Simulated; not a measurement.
# Monolayer BiTeBr: bands and energy distribution curves

A single sheet of BiTeBr, cut from the crystal (space group P3m1), with relaxed atoms (a = 4.147 Å in the plane). On the left, the states along lines of the zone; on the right, cuts at fixed wave vector, each scaled to its own maximum. Taken from an LDA calculation by the program (a plane-wave cutoff of 420 eV and 6 × 6 × 1 k-points). Zero is the highest filled state on the path.

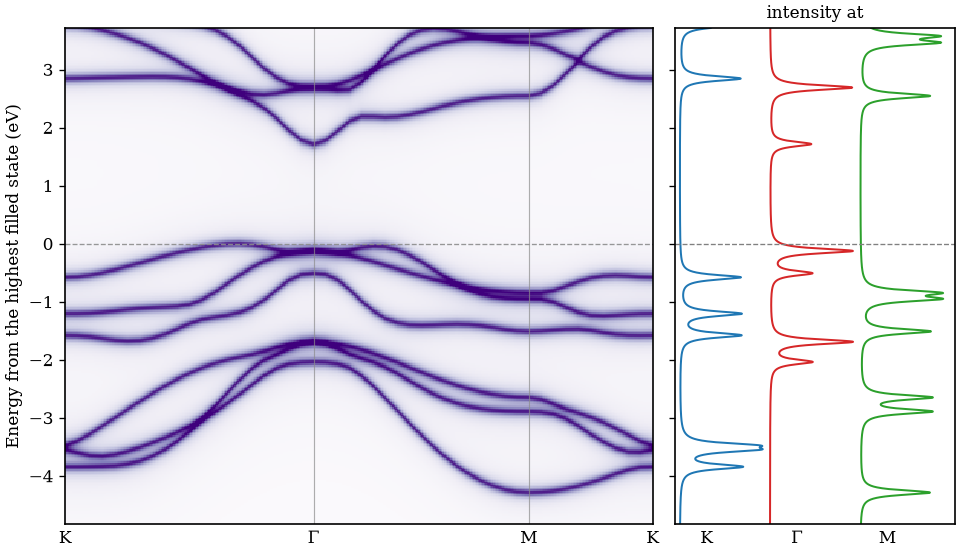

## Exercises

1. At which energies does the curve at Γ peak, counting down from zero?
2. Is this a metal or does it have a gap?

## Answers

1. At −0.13, −0.51, −1.69 and −2.04 eV.
2. The highest filled state on the path lies between Γ and K, about 30 % of the way from Γ, the lowest empty one at Γ: an indirect gap of 1.71 eV, with 1.84 eV for the smallest vertical step, at Γ. The layer is polar: the vacuum levels on its two sides differ by 0.7 eV, and that field shifts the states of one face against those of the other.

For this picture levels are drawn 100 meV wide (full width at half height), and joined by number between the computed points, so a crossing can look like a narrow gap; dark means much weight. The map holds no matrix elements and no lifetime beyond the drawn width, so a measured spectrum would differ in brightness. Photoemission itself sees only the part below zero. Gaps from this functional are too small as a rule. Spin–orbit coupling is left out. It splits the 6p states of Bi by over 1 eV, so the real states there look different.

The run (SCF, states at listed k-points, fields at the nuclei and DOS, LDA, BiTeBr, 3 atoms, k-mesh 6×6×1, cutoff 420 eV) took 18 s on 2 threads of Intel Xeon Platinum 8259CL at 2.50GHz (Skylake/Cascade Lake), shared host.
